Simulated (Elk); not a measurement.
Program: Elk.

```
tasks
  0
  21
  10

xctype
  100 208 12

rgkmax
  8.0

gmaxvr
  16.0

lmaxapw
  10

lmaxo
  7

lmaxi
  3

nrmtscf
  2.0

nempty
  8

epspot
  1e-06

epsengy
  0.001

maxscl
  150

hmaxvr
  6.0

lradstp
  4

swidth
  0.001

tforce
  .false.

sppath
  './'

avec
  0.00000000000 5.36871192006 5.36871192006
  5.36871192006 0.00000000000 5.36871192006
  5.36871192006 5.36871192006 0.00000000000

atoms
  2
  'Th.in'
  1
  0.000000000000 0.000000000000 0.000000000000   0.000 0.000 0.000
  'S.in'
  1
  0.500000000000 0.500000000000 0.500000000000   0.000 0.000 0.000

ngridk
  7 7 7

wplot
  120 100 1
  -0.55 0.3

plot1d
  8 30
  0.0000000000 0.0000000000 0.0000000000
  0.5000000000 0.0000000000 0.5000000000
  0.6250000000 0.2500000000 0.6250000000
  0.3750000000 0.3750000000 0.7500000000
  0.0000000000 0.0000000000 0.0000000000
  0.5000000000 0.5000000000 0.5000000000
  0.5000000000 0.2500000000 0.7500000000
  0.5000000000 0.0000000000 0.5000000000
```

ThS (Fm-3m, 2 atoms in the cell); Elk, DFT, TB-mBJ exchange potential with LDA correlation, all-electron APW+lo, Dirac cores, scalar-relativistic bands; R·Gmax 8, smearing of 0.027 eV, 7×7×7 k-mesh.

What does the convergence history look like?

Not converged after 150 loops. The potential change stalls around 0.2 from about step 19 on.

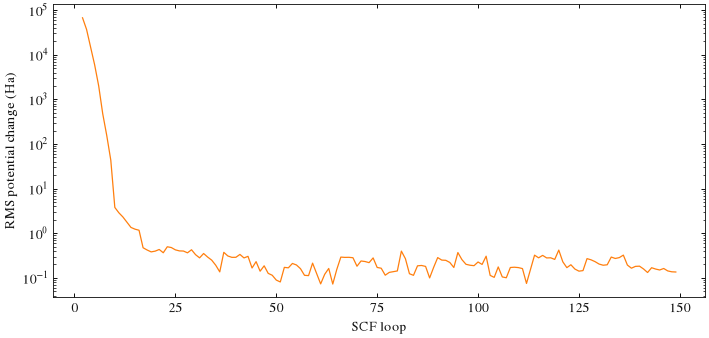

SCF loops of a calculation: RMS potential change. The target for the potential change is 10⁻⁶ Ha, and the program also tests an averaged energy change.

The Elk run behind this (2 atoms in its input) lasted 7.6 min of wall time on one thread (processor not recorded).
